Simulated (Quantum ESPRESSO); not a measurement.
# BP (F-43m): functionals and potentials for phonons, part 2 of 4

Wanted: the same phonon run on BP (F-43m) at several levels.

Quantum ESPRESSO 7.5; DFT LDA, scalar-relativistic, plane waves, PseudoDojo norm-conserving pseudopotentials.

So far. Step 2 (A first look): A gap of 1.3 eV opens on this mesh, so the crystal is taken as an insulator; the start stands at -5.5 GPa. Step 4 (Self-consistent run for the response): The cell stands at -0.044 GPa, close enough for phonons.

**5. Linear response at Γ**

At q = 0 one unit cell holds all displacements; symmetry groups them into irreducible representations that are solved one by one. The response to a field gives ε∞ and the Born charges, which polar modes need.

ph.in reads:

```
phonons
 &inputph
    prefix='x',
    outdir='./tmp',
    fildyn='g.dyn',
    tr2_ph=1.0d-18,
    epsil=.true.,
 /
0.000000000000 0.000000000000 0.000000000000
```

Started as:

```sh
$ OMP_NUM_THREADS=1 mpirun -n 4 ph.x -nk 4 -in ph.in > ph.out
```

What it wrote:

```text
[banners, grids, parts of the stress and lines that vanish by symmetry left out]
[banner, memory and clock lines left out]
Program PHONON v.7.5

     ./tmp/x.save/

     IMPORTANT: XC functional enforced from input :
     Exchange-correlation= PW
                           (   1   4   0   0   0   0   0)
     Any further DFT definition will be discarded
     Please, verify this is what you really want

     G-vector sticks info

     Reading collected, re-writing distributed wavefunctions in ./tmp/

     Number and degeneracy of irreps per q-point
       N         xq(1)         xq(2)         xq(3)   N irreps
       1   0.000000000   0.000000000   0.000000000       2
        3   3

     Calculation of q =    0.0000000   0.0000000   0.0000000

     phonons

     bravais-lattice index     =            0
     lattice parameter (alat)  =       5.9960  a.u.
     unit-cell volume          =     152.4309 (a.u.)^3
     number of atoms/cell      =            2
     number of atomic types    =            2
     kinetic-energy cut-off    =      76.0000  Ry
     charge density cut-off    =     304.0000  Ry
     convergence threshold     =      1.0E-18
     beta                      =       0.7000
     number of iterations used =            4
     Exchange-correlation= PW
                           (   1   4   0   0   0   0   0)

     celldm(1)=    5.99601  celldm(2)=    0.00000  celldm(3)=    0.00000
     celldm(4)=    0.00000  celldm(5)=    0.00000  celldm(6)=    0.00000

     crystal axes: (cart. coord. in units of alat)
               a(1) = (  0.0000  0.7071  0.7071 )
               a(2) = (  0.7071  0.0000  0.7071 )
               a(3) = (  0.7071  0.7071  0.0000 )

     reciprocal axes: (cart. coord. in units 2 pi/alat)
               b(1) = ( -0.7071  0.7071  0.7071 )
               b(2) = (  0.7071 -0.7071  0.7071 )
               b(3) = (  0.7071  0.7071 -0.7071 )

     Atoms inside the unit cell:

     Cartesian axes

     site n.  atom      mass           positions (alat units)
        1  B      10.8100   tau(    1) = (    0.00000    0.00000    0.00000  )
        2  P      30.9738   tau(    2) = (    0.35355    0.35355    0.35355  )

     Computing dynamical matrix for
                    q = (   0.0000000   0.0000000   0.0000000 )

     25 Sym.Ops. (with q -> -q+G )

     G cutoff =  276.8466  (  13635 G-vectors)     FFT grid: ( 36, 36, 36)
     number of k points=    29
                       cart. coord. in units 2pi/alat
        k(    1) = (   0.0000000   0.0000000   0.0000000), wk =   0.0039062
        k(    2) = (   0.0883883   0.0883883  -0.0883883), wk =   0.0312500
        k(    3) = (   0.1767767   0.1767767  -0.1767767), wk =   0.0312500
        [... further k-points left out ...]

     PseudoPot. # 1 for B  read from file:
     ./pseudo/B.upf
     Pseudo is Norm-conserving + core correction, Zval =  3.0
     Using radial grid of 1498 points,  4 beta functions with:
                l(1) =   0
                l(2) =   0
                l(3) =   1
                l(4) =   1

     PseudoPot. # 2 for P  read from file:
     ./pseudo/P.upf
     Pseudo is Norm-conserving + core correction, Zval =  5.0
     Using radial grid of 1298 points,  6 beta functions with:
                l(1) =   0
                l(2) =   0
                l(3) =   1
                l(4) =   1
                l(5) =   2
                l(6) =   2

     Mode symmetry, T_d (-43m)  point group:

     Electric field:
     Dielectric constant
     Born effective charges as d Force / d E

     Atomic displacements:
     There are    2 irreducible representations

     Representation     1      3 modes -  To be done

     Representation     2      3 modes -  To be done

     Alpha used in Ewald sum =   2.8000

     Electric Fields Calculation

      iter #   1   av.it.:   6.8
      thresh= 1.000E-02 alpha_mix =  0.700 |ddv_scf|^2 =  1.165E-07

      iter #   2   av.it.:  11.5
      thresh= 3.413E-05 alpha_mix =  0.700 |ddv_scf|^2 =  2.155E-09

      iter #   3   av.it.:  11.7
      thresh= 4.642E-06 alpha_mix =  0.700 |ddv_scf|^2 =  4.943E-11

      iter #   4   av.it.:  11.8
      thresh= 7.031E-07 alpha_mix =  0.700 |ddv_scf|^2 =  2.397E-13

      iter #   5   av.it.:  11.2
      thresh= 4.896E-08 alpha_mix =  0.700 |ddv_scf|^2 =  1.184E-14

      iter #   6   av.it.:  11.3
      thresh= 1.088E-08 alpha_mix =  0.700 |ddv_scf|^2 =  4.797E-17

      iter #   7   av.it.:  11.5
      thresh= 6.926E-10 alpha_mix =  0.700 |ddv_scf|^2 =  1.060E-18

      iter #   8   av.it.:  11.6
      thresh= 1.030E-10 alpha_mix =  0.700 |ddv_scf|^2 =  3.017E-21

     End of electric fields calculation

          Dielectric constant in cartesian axis

          (       9.460632015      -0.000000000       0.000000000 )
          (      -0.000000000       9.460632015       0.000000000 )
          (       0.000000000      -0.000000000       9.460632015 )

          Effective charges (d Force / dE) in cartesian axis without acoustic sum rule applied (asr)

           atom    1  B     Mean Z*:       -0.67681
      Ex  (       -0.67681        0.00000       -0.00000 )
      Ey  (        0.00000       -0.67681        0.00000 )
      Ez  (       -0.00000        0.00000       -0.67681 )
           atom    2  P     Mean Z*:        0.60370
      Ex  (        0.60370        0.00000       -0.00000 )
      Ey  (        0.00000        0.60370        0.00000 )
      Ez  (       -0.00000        0.00000        0.60370 )

          Effective charges Sum: Mean:       -0.07311
             -0.07311        0.00000       -0.00000
              0.00000       -0.07311        0.00000
             -0.00000        0.00000       -0.07311

          Effective charges (d Force / dE) in cartesian axis with asr applied:
           atom    1  B     Mean Z*:       -0.64025
      E*x (       -0.64025        0.00000        0.00000 )
      E*y (        0.00000       -0.64025       -0.00000 )
      E*z (       -0.00000       -0.00000       -0.64025 )
           atom    2  P     Mean Z*:        0.64025
      E*x (        0.64025       -0.00000       -0.00000 )
      E*y (       -0.00000        0.64025        0.00000 )
      E*z (        0.00000        0.00000        0.64025 )

     Representation #   1 modes #   1   2   3

     Self-consistent Calculation

      iter #   1   av.it.:   6.7
      thresh= 1.000E-02 alpha_mix =  0.700 |ddv_scf|^2 =  4.142E-08

      iter #   2   av.it.:  11.8
      thresh= 2.035E-05 alpha_mix =  0.700 |ddv_scf|^2 =  9.455E-10

      iter #   3   av.it.:  11.7
      thresh= 3.075E-06 alpha_mix =  0.700 |ddv_scf|^2 =  6.052E-11

      iter #   4   av.it.:  11.5
      thresh= 7.779E-07 alpha_mix =  0.700 |ddv_scf|^2 =  1.535E-13

      iter #   5   av.it.:  11.6
      thresh= 3.917E-08 alpha_mix =  0.700 |ddv_scf|^2 =  5.681E-15

      iter #   6   av.it.:  12.0
      thresh= 7.537E-09 alpha_mix =  0.700 |ddv_scf|^2 =  1.393E-17

      iter #   7   av.it.:  11.9
      thresh= 3.732E-10 alpha_mix =  0.700 |ddv_scf|^2 =  5.841E-19

     End of self-consistent calculation

     Convergence has been achieved

     Representation #   2 modes #   4   5   6

     Self-consistent Calculation

      iter #   1   av.it.:   6.9
      thresh= 1.000E-02 alpha_mix =  0.700 |ddv_scf|^2 =  4.175E-08

      iter #   2   av.it.:  12.0
      thresh= 2.043E-05 alpha_mix =  0.700 |ddv_scf|^2 =  1.656E-10

      iter #   3   av.it.:  11.8
      thresh= 1.287E-06 alpha_mix =  0.700 |ddv_scf|^2 =  1.003E-11

      iter #   4   av.it.:  12.0
      thresh= 3.167E-07 alpha_mix =  0.700 |ddv_scf|^2 =  6.929E-14

      iter #   5   av.it.:  12.0
      thresh= 2.632E-08 alpha_mix =  0.700 |ddv_scf|^2 =  1.674E-15

      iter #   6   av.it.:  12.1
      thresh= 4.091E-09 alpha_mix =  0.700 |ddv_scf|^2 =  7.074E-18

      iter #   7   av.it.:  11.7
      thresh= 2.660E-10 alpha_mix =  0.700 |ddv_scf|^2 =  2.755E-19

     End of self-consistent calculation

     Convergence has been achieved

     Number of q in the star =    1
     List of q in the star:
          1   0.000000000   0.000000000   0.000000000

          Dielectric constant in cartesian axis

          (       9.460632015      -0.000000000       0.000000000 )
          (      -0.000000000       9.460632015       0.000000000 )
          (       0.000000000      -0.000000000       9.460632015 )

          Effective charges (d Force / dE) in cartesian axis without acoustic sum rule applied (asr)

           atom    1  B     Mean Z*:       -0.67681
      Ex  (       -0.67681        0.00000       -0.00000 )
      Ey  (        0.00000       -0.67681        0.00000 )
      Ez  (       -0.00000        0.00000       -0.67681 )
           atom    2  P     Mean Z*:        0.60370
      Ex  (        0.60370        0.00000       -0.00000 )
      Ey  (        0.00000        0.60370        0.00000 )
      Ez  (       -0.00000        0.00000        0.60370 )

          Effective charges Sum: Mean:       -0.07311
             -0.07311        0.00000       -0.00000
              0.00000       -0.07311        0.00000
             -0.00000        0.00000       -0.07311

          Effective charges (d Force / dE) in cartesian axis with asr applied:
           atom    1  B     Mean Z*:       -0.64025
      E*x (       -0.64025        0.00000        0.00000 )
      E*y (        0.00000       -0.64025       -0.00000 )
      E*z (       -0.00000       -0.00000       -0.64025 )
           atom    2  P     Mean Z*:        0.64025
      E*x (        0.64025       -0.00000       -0.00000 )
      E*y (       -0.00000        0.64025        0.00000 )
      E*z (        0.00000        0.00000        0.64025 )

     Diagonalizing the dynamical matrix

     q = (    0.000000000   0.000000000   0.000000000 )

 **************************************************************************
     freq (    1) =      -0.013589 [THz] =      -0.453295 [cm-1]
     freq (    2) =      -0.013589 [THz] =      -0.453295 [cm-1]
     freq (    3) =      -0.013589 [THz] =      -0.453295 [cm-1]
     freq (    4) =      24.625470 [THz] =     821.417258 [cm-1]
     freq (    5) =      24.625470 [THz] =     821.417258 [cm-1]
     freq (    6) =      24.625470 [THz] =     821.417258 [cm-1]
 **************************************************************************

     Mode symmetry, T_d (-43m)  point group:

     freq (   1-   3) =         -0.5  [cm-1]   --> T_2  G_15 P_4   I+R
     freq (   4-   6) =        821.4  [cm-1]   --> T_2  G_15 P_4   I+R
```

It took 30 s on 4 MPI ranks of Arm Neoverse V1, shared host.

This step gave:

```yaml
miss_of_the_charge_sum_rule: 0.07311 e
largest_acoustic_frequency_at_the_zone_centre_before_the_sum_rule: -0.45 cm⁻¹
highest_optical_zone_centre_mode_no_lo_to_term: 821.4 cm⁻¹
lowest_optical_zone_centre_mode: 821.4 cm⁻¹
mean_high_frequency_dielectric_constant: 9.461
largest_born_charge_in_size_third_of_the_trace: 0.6768 e
```

Born charge (rows field, columns displacement), before the sum rule (e), principal values of the symmetric part by kind of site:

```
atom  atoms with these values      low   middle     high     mean
  B1                        1  -0.6768  -0.6768  -0.6768  -0.6768
  P2                        1   0.6037   0.6037   0.6037   0.6037
```

In full for B1:

```
-0.6768  0.0000  0.0000
 0.0000 -0.6768  0.0000
 0.0000  0.0000 -0.6768
```

High-frequency dielectric tensor:

```
9.46 0.00 0.00
0.00 9.46 0.00
0.00 0.00 9.46
```

The acoustic modes at Γ come out as far as 0.5 cm⁻¹ from zero, where they should vanish, a small numerical error; the Born charges miss their sum rule by 0.073 e, too much: mesh or cutoff is short for the field response.

**6. Zone-centre analysis**

A rigid shift of the crystal must cost nothing, but grids and finite bases break this; the acoustic sum rule is imposed before the matrix is diagonalised again. With Born charges the intensities follow, and the static dielectric tensor.

dynmat.in reads:

```
 &input
    fildyn='g.dyn',
    asr='simple',
    fileig='dynmat.eig',
    lperm=.true.,
 /
```

Started as:

```sh
$ dynmat.x -in dynmat.in > dynmat.out
```

What it wrote:

```text
[banner, memory and clock lines left out]
Program DYNMAT v.7.5

     Reading Dynamical Matrix from file g.dyn
     ...Force constants read
     ...epsilon and Z* read
     A direction for q was not specified:TO-LO splitting will be absent

     Polarizability (A^3 units)
     multiply by 0.261766 for Clausius-Mossotti correction
        15.207905   -0.000000    0.000000
        -0.000000   15.207905   -0.000000
         0.000000    0.000000   15.207905

     IR activities are in (D/A)^2/amu units

# mode   [cm-1]    [THz]      IR
    1     -0.00   -0.0000    0.0000
    2      0.00    0.0000    0.0000
    3      0.00    0.0000    0.0000
    4    821.42   24.6255    1.1802
    5    821.42   24.6255    1.1802
    6    821.42   24.6255    1.1802

Electronic dielectric permittivity tensor (relative, adimensional)
         9.460632   -0.000000    0.000000
        -0.000000    9.460632   -0.000000
         0.000000    0.000000    9.460632

 ... with zone-center polar mode contributions
         9.625793    0.000000    0.000000
         0.000000    9.625793    0.000000
         0.000000    0.000000    9.625793
```

It took 0.46 s on 1 thread.

Numbers from this step:

```yaml
mean_static_dielectric_constant: 9.626
```

Unit eigenvectors of the mass-weighted matrix after the sum rule; no LO-TO term. The modes at Γ (shares of kinetic energy by element, %):

```
mode  frequency (cm⁻¹)  symmetry  B %  P %
   1               0.0  acoustic   26   74
   2               0.0  acoustic   26   74
   3               0.0  acoustic   26   74
   4             821.4        T2   74   26
   5             821.4        T2   74   26
   6             821.4        T2   74   26
```

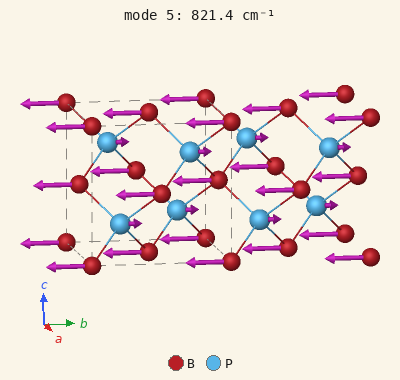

Displacement patterns of mode 5 at Γ; arrows are exaggerated. Bonds to atoms that aren't drawn are left out. 1×2×1 conventional cells are drawn. Some periodic images of atoms are drawn too.

Degenerate modes summed, no LO-TO term. Infrared lines, with heights relative to the strongest:

```
position (cm⁻¹)  lines merged  label  IR intensity, relative
            821             3     T2                     100
```

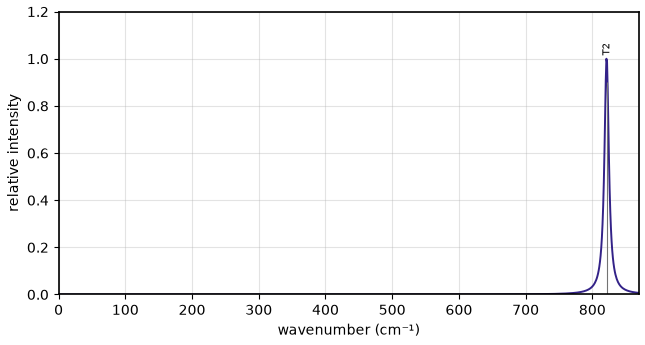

The infrared spectrum, broadened with Lorentzians of width 8 cm⁻¹; bars mark the lines.

Static dielectric tensor (ions relaxed, fixed cell):

```
9.63 0.00 0.00
0.00 9.63 0.00
0.00 0.00 9.63
```

The rule moves no optical mode by more than 0.1 cm⁻¹.

**7. The LO-TO splitting (1 0 0)**

A longitudinal polar mode sets up a macroscopic field that stiffens it; the term hangs on the direction from which q goes to zero.

dynmat.in reads:

```
 &input
    fildyn='g.dyn',
    asr='simple',
    fileig='dynmat.eig',
    q(1)=1.0,
    q(2)=0.0,
    q(3)=0.0,
 /
```

Started as:

```sh
$ dynmat.x -in dynmat.in > dynmat.out
```

What it wrote:

```text
[banner, memory and clock lines left out]
Program DYNMAT v.7.5

     Reading Dynamical Matrix from file g.dyn
     ...Force constants read
     ...epsilon and Z* read

     Polarizability (A^3 units)
     multiply by 0.261766 for Clausius-Mossotti correction
        15.207905   -0.000000    0.000000
        -0.000000   15.207905   -0.000000
         0.000000    0.000000   15.207905

     IR activities are in (D/A)^2/amu units

# mode   [cm-1]    [THz]      IR
    1      0.00    0.0000    0.0000
    2      0.00    0.0000    0.0000
    3      0.00    0.0000    0.0000
    4    821.42   24.6255    1.1802
    5    821.42   24.6255    1.1802
    6    828.56   24.8395    1.1802
```

It took 0.44 s on 1 thread.

Read from the output:

```yaml
highest_mode_moved_by_the_lo_to_term: 828.6 cm⁻¹
```

Zone-centre frequencies as printed; negative means imaginary. Modes:

```
mode  frequency (cm⁻¹)
   1                 0
   2                 0
   3                 0
   4             821.4
   5             821.4
   6             828.6
```

The field moves one mode, from 821 to 829 cm⁻¹; the others stay.

**8. Relaxing the cell and atoms, PBE, PseudoDojo NC**

Each level has its own equilibrium cell, and frequencies belong to that cell.

The potential files change with the level, under the same file names as before.

This step: DFT PBE, scalar-relativistic, plane waves, PseudoDojo norm-conserving pseudopotentials (Quantum ESPRESSO 7.5).

relax.in reads:

```
 &control
    calculation='vc-relax',
    prefix='x',
    outdir='./tmp',
    pseudo_dir='./pseudo',
    tprnfor=.true.,
    tstress=.true.,
    forc_conv_thr=2.0d-05,
    etot_conv_thr=1.0d-07,
    nstep=40,
 /
 &system
    ibrav=0,
    nat=2,
    ntyp=2,
    ecutwfc=91,
    occupations='fixed',
    nbnd=6,
 /
 &electrons
    conv_thr=1.0d-11,
    mixing_beta=0.7,
    electron_maxstep=100,
 /
 &ions
 /
 &cell
    press_conv_thr=0.2,
 /
ATOMIC_SPECIES
 B      10.8100  B.upf
 P      30.9738  P.upf
CELL_PARAMETERS angstrom
     0.000000000    2.243617474    2.243617474
     2.243617474    0.000000000    2.243617474
     2.243617474    2.243617474    0.000000000
ATOMIC_POSITIONS crystal
 B      0.000000000   0.000000000   0.000000000
 P      0.250000000   0.250000000   0.250000000
K_POINTS automatic
 10 10 10 0 0 0
```

Started as:

```sh
$ OMP_NUM_THREADS=1 mpirun -n 4 pw.x -nk 4 -in relax.in > relax.out
```

What it wrote:

```text
[banners, grids, parts of the stress and lines that vanish by symmetry left out]
[banner, memory and clock lines left out]
Program PWSCF v.7.5

[...]
kinetic-energy cutoff     =      91.0000  Ry
     charge density cutoff     =     364.0000  Ry
     scf convergence threshold =      1.0E-11
[...]
energy convergence thresh.=      1.0E-07
     force convergence thresh. =      2.0E-05
     press convergence thresh. =      2.0E-01
     Exchange-correlation= PBE
                           (   1   4   3   4   0   0   0)
[...]
24 Sym. Ops. (no inversion) found
[...]
number of k points=    47
[...]
End of self-consistent calculation
[...]
highest occupied, lowest unoccupied level (ev):     9.7038   10.9106
!    total energy              =     -19.79237626 Ry
[...]
convergence has been achieved in  10 iterations
[...]
Exchange-correlation= PBE
                           (   1   4   3   4   0   0   0)
[...]
24 Sym. Ops. (no inversion) found
[...]
number of k points=    47
[...]
c_bands:  1 eigenvalues not converged
     c_bands:  1 eigenvalues not converged
     c_bands:  1 eigenvalues not converged
     c_bands:  1 eigenvalues not converged
     c_bands:  1 eigenvalues not converged
     c_bands:  2 eigenvalues not converged
[...]
End of self-consistent calculation
[...]
highest occupied, lowest unoccupied level (ev):     9.1568   10.4165
!    total energy              =     -19.79379569 Ry
[...]
convergence has been achieved in  12 iterations
[...]
atom    1 type  1   force =    -0.00000000   -0.00000000    0.00000000
     atom    2 type  2   force =     0.00000000    0.00000000   -0.00000000
     Total force =     0.000000     Total SCF correction =     0.000000
[...]
total   stress  (Ry/bohr**3)                   (kbar)     P=       -0.01
[...]
XML data file, charge density, pseudopotentials, collected wavefunctions
```

The job ended after 19 s (4 MPI ranks; 74 s of CPU time).

The steps of the relaxation:

```
step  energy less that of the first step (eV)  largest force (eV/Å)  pressure (GPa)  volume (Å³)
   1                                   0.0000                0.0000            6.94        22.59
   2                                  -0.0190                0.0000            0.77        23.40
   3                                  -0.0193                0.0000            0.04        23.50
   4                                  -0.0193                0.0000            0.00        23.51
   5                                  -0.0193                0.0000            0.00        23.51
```

```
conventional cell, symmetrised  before  after  change
                         a (Å)   4.487  4.547  +1.3 %
                         b (Å)   4.487  4.547  +1.3 %
                         c (Å)   4.487  4.547  +1.3 %
              volume (Å³/atom)   11.29  11.75  +4.1 %
```

Final coordinates:

```
B P
1.0
     0.00000    2.27365    2.27365
     2.27365    0.00000    2.27365
     2.27365    2.27365    0.00000
B P
1 1
Direct
  0.00000 0.00000 0.00000
  0.25000 0.25000 0.25000
```

Numbers from this step:

| Quantity | Value |
| --- | --- |
| volume per atom | 11.75 Å³ |
| pressure | -0.001 GPa |
| gap on the k-mesh | 1.260 eV |

The volume changes by +4.1 % from the cell with which this run began.

[end of part 2 of 4]

[Host names and launcher messages were left out of these logs when they were recorded.]

[Logs are printed without paths, hosts, clocks, repeated set-up lines and the standing remarks that a program may print on its own settings, such as how far it seeks lower states.]

[Hosts, paths, dates, database ids (printed as entryN), source tags and the programs' standing remarks are cut or masked in the printed files.]
